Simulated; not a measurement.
# Cu(C2H4)(CN) (C₃H₄CuN): a short trajectory

What does Cu(C2H4)(CN) (C₃H₄CuN) do in its first 15 fs with a Langevin thermostat, with the temperature set to 300 K?

Program: an electronic-structure code, Gaussian basis. Level of theory: BLYP/6-31G* with D3(BJ) with three-body dispersion. These are calculated values, not measurements.

## 1. Structure used throughout

The structure was relaxed beforehand with r2SCAN-D4/def2-SVP.

9 atoms, charge 0, spin multiplicity 1.

Atoms are counted from 1 here; the program's logs count them from 0.

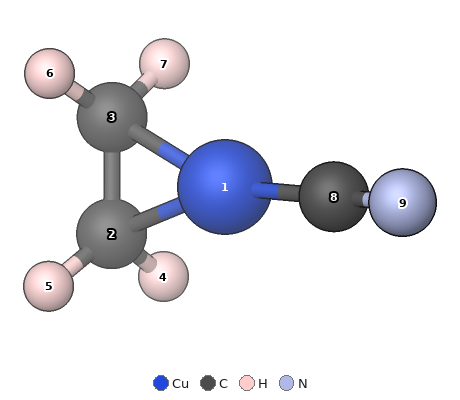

The geometry (copper blue, carbon dark grey, hydrogen pink, nitrogen light blue); atoms are numbered from 1 in the order of the file.

## 2. Dynamics

in.yaml reads:

```yaml
crystal:
  periodic: [false, false, false]
  atoms:
    - {symbol: Cu, position_ang: [-0.034731, 0.013814, -0.781091]}
    - {symbol: C, position_ang: [0.437017, -0.601397, 1.112292]}
    - {symbol: C, position_ang: [-0.321902, 0.541102, 1.173279]}
    - {symbol: H, position_ang: [-0.019747, -1.594280, 1.203488]}
    - {symbol: H, position_ang: [1.532227, -0.560688, 1.152646]}
    - {symbol: H, position_ang: [0.143324, 1.530060, 1.263757]}
    - {symbol: H, position_ang: [-1.408517, 0.496555, 1.314496]}
    - {symbol: C, position_ang: [-0.132197, 0.068738, -2.635499]}
    - {symbol: N, position_ang: [-0.195484, 0.106085, -3.803357]}
basis:
  gaussian: {orbitals: "6-31G*"}
hamiltonian: {xc: {name: BLYP}, dispersion: d3bjatm}
md: {timestep: 1 fs, n_steps: 15, ensemble: nvt_langevin, temperature: 300, initial_velocities: maxwell_boltzmann, friction: 0.01, seed: 231}
scf: {omitted_lower_state_checks: [starts]}
```

The run is started by

```bash
> dft run in.yaml --threads 4 --pin off --events-out ev --progress --plain --max-ram 3916MiB
```

Output, cut to the lines that bear on the results:

```text
Functional definition: BLYP
  name "BLYP"
  cite "Becke, Phys. Rev. A 38, 3098 (1988) doi:10.1103/PhysRevA.38.3098"
  cite "Lee, Yang & Parr, Phys. Rev. B 37, 785 (1988) doi:10.1103/PhysRevB.37.785"
[...]
1207 factors; their error is unknown
[...]
mean field -49299.61606886 eV, -1811.7274740506 hartree, gradient 4.6e-5 eV, S^2 0.000000; 0 other end points of the search recorded, 0 dependent functions left out
[...]
reference -49299.61642161 eV, -1811.7274870140 hartree; 29, 29 occupied and 75, 75 virtual orbitals, 1207 factors
md step     0: t =     0.00 fs  T =   266.7 K  F+E_penalty+E_count = -49300.00678619 eV  E_kin = 0.310224 eV  (31 SCF iters)
[...]
md step     4: t =     4.00 fs  T =   342.1 K  F+E_penalty+E_count = -49299.98301878 eV  E_kin = 0.397957 eV  (35 SCF iters, 3 dispersion substeps)
[...]
md step     8: t =     8.00 fs  T =   278.1 K  F+E_penalty+E_count = -49299.88452331 eV  E_kin = 0.323522 eV  (36 SCF iters, 3 dispersion substeps)
[...]
md step    12: t =    12.00 fs  T =   274.3 K  F+E_penalty+E_count = -49299.87811741 eV  E_kin = 0.319077 eV  (36 SCF iters, 3 dispersion substeps)
[...]
md step    14: t =    14.00 fs  T =   273.4 K  F+E_penalty+E_count = -49299.84791568 eV  E_kin = 0.318030 eV  (36 SCF iters, 3 dispersion substeps)
[...]
md step    15: t =    15.00 fs  T =   323.2 K  F+E_penalty+E_count = -49299.88169425 eV  E_kin = 0.375985 eV  (37 SCF iters, 3 dispersion substeps)
Total energy: -49299.88204284 eV, -1811.7372484143 hartree
Atom 0 at    -0.034637    -0.037847    -0.744713 Å, force    -0.391262     0.250287    -0.919704 eV/Å
Atom 1 at     0.477712    -0.565297     0.981171 Å, force    -0.532179    -0.074730     1.397913 eV/Å
Atom 2 at    -0.340267     0.587758     1.072509 Å, force     1.224211    -0.180186     0.194062 eV/Å
Atom 3 at     0.073842    -1.499970     1.390378 Å, force    -0.303193    -0.127160    -0.397426 eV/Å
Atom 4 at     1.556191    -0.585346     1.054838 Å, force     0.638873     0.508636    -0.123026 eV/Å
Atom 5 at     0.034001     1.609853     1.204800 Å, force     0.326239    -0.039177    -0.295185 eV/Å
Atom 6 at    -1.336111     0.488454     1.450171 Å, force    -0.965436    -0.276902     0.072619 eV/Å
Atom 7 at    -0.089431     0.140501    -2.595744 Å, force     0.392619    -0.190746     3.267099 eV/Å
Atom 8 at    -0.235479     0.181128    -3.739263 Å, force    -0.389873     0.129977    -3.196351 eV/Å
Dipole moment:     0.087100    -0.076517     1.405969 e Å
Checks for a lower state left out: starts
```

It took 16 s on 4 threads of Arm Neoverse V2, shared host.

## 3. Frames and traces

Step by step, with energies from the first frame:

| time (fs) | T (K) | potential (meV) | Cu1–C2 (Å) |
| --- | --- | --- | --- |
| 0.0 | 267 | 0.0 | 2.046 |
| 1.0 | 265 | -0.5 | 2.038 |
| 2.0 | 272 | 33.5 | 2.029 |
| 3.0 | 298 | 40.2 | 2.019 |
| 4.0 | 342 | 23.8 | 2.009 |
| 5.0 | 342 | 31.5 | 1.997 |
| 6.0 | 307 | 70.6 | 1.985 |
| 7.0 | 262 | 110.6 | 1.973 |
| 8.0 | 278 | 122.3 | 1.960 |
| 9.0 | 309 | 104.3 | 1.947 |
| 10.0 | 309 | 85.8 | 1.935 |
| 11.0 | 295 | 94.2 | 1.923 |
| 12.0 | 274 | 128.7 | 1.912 |
| 13.0 | 251 | 161.8 | 1.900 |
| 14.0 | 273 | 158.9 | 1.888 |
| 15.0 | 323 | 125.1 | 1.876 |

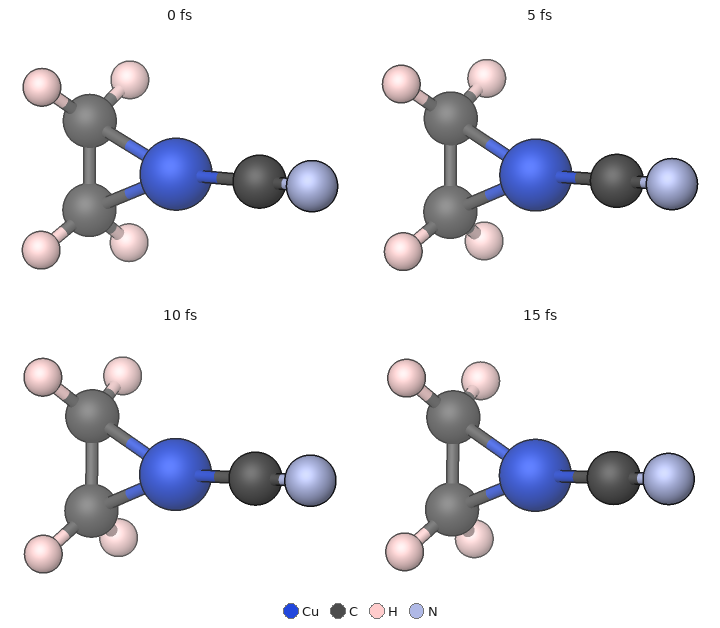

Four frames; sticks are those of the first frame.

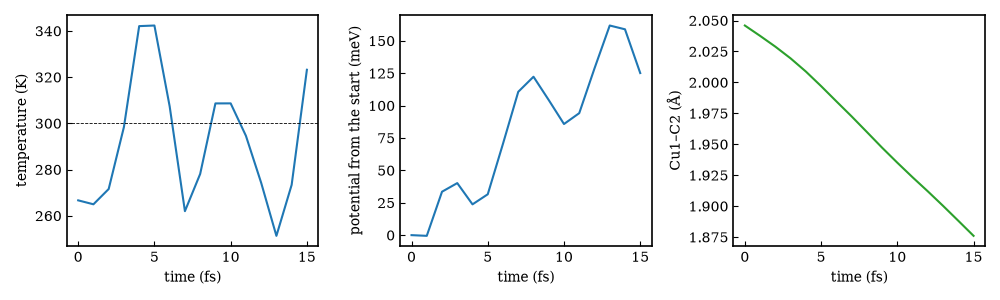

Temperature (the set value dashed), potential energy and the bond that swings most.

Positions (Å) and forces (eV/Å) at 15.0 fs:

```xyz
9

Cu   -0.035   -0.038   -0.745   -0.391    0.250   -0.920
C     0.478   -0.565    0.981   -0.532   -0.075    1.398
C    -0.340    0.588    1.073    1.224   -0.180    0.194
H     0.074   -1.500    1.390   -0.303   -0.127   -0.397
H     1.556   -0.585    1.055    0.639    0.509   -0.123
H     0.034    1.610    1.205    0.326   -0.039   -0.295
H    -1.336    0.488    1.450   -0.965   -0.277    0.073
C    -0.089    0.141   -2.596    0.393   -0.191    3.267
N    -0.235    0.181   -3.739   -0.390    0.130   -3.196
```

## 4. Results

```
                         quantity                          value
                           length             15 steps of 1.0 fs
temperature, first and last frame                     267, 323 K
         temperature, second half  mean 289 K, from 251 to 323 K
           swing of the potential                        162 meV
                  range of Cu1–C2               1.876 to 2.046 Å
```

**Reading.** The temperature starts at 267 K and ranges from 251 to 342 K; in so small a system it swings widely. The first value differs from the one set because the log counts other degrees of freedom than the draw of velocities did. Cu1–C2 swings most, by 0.17 Å; no bond breaks. A run of 15 fs gives no averages.
